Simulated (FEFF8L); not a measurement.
# EXAFS of MgNi₃C at the Ni K edge

MgNi₃C in the cubic space group Pm3̄m, a = 3.809 Å. The EXAFS of the Ni atoms was computed with FEFF from the structure: scattering paths within 5 Å, amplitude factor 1. Left: the oscillations, weighted by k². Right: the size of their Fourier transform over k from 3 to 14.5 1/Å. Ticks at the foot mark the neighbours' distances.

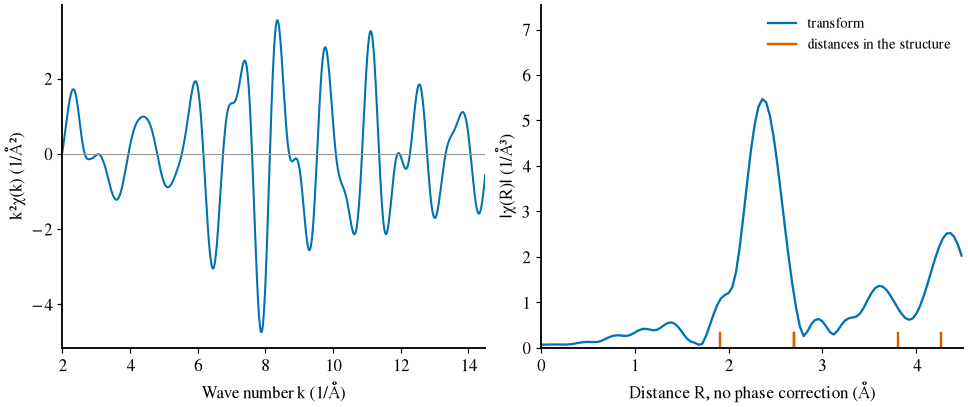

The transform's first clear peak stands at 1.38 Å, 0.52 Å short of the nearest shell (two C at 1.90 Å): without a phase correction peaks appear at too small a distance. Farther out follow four Mg at 2.69 Å, eight Ni at 2.69 Å and six Ni at 3.81 Å. The highest peak lies at 2.37 Å. The damping is that of 20 K in a Debye model with an assumed Debye temperature of 440 K. As all pairs share one Debye temperature, stiff bonds come out too soft and soft ones too stiff.

Measured cost: 6.8 s on 1 thread of Arm Neoverse V2, shared host (FEFF8L, EXAFS paths, MgNi3C, core hole full).
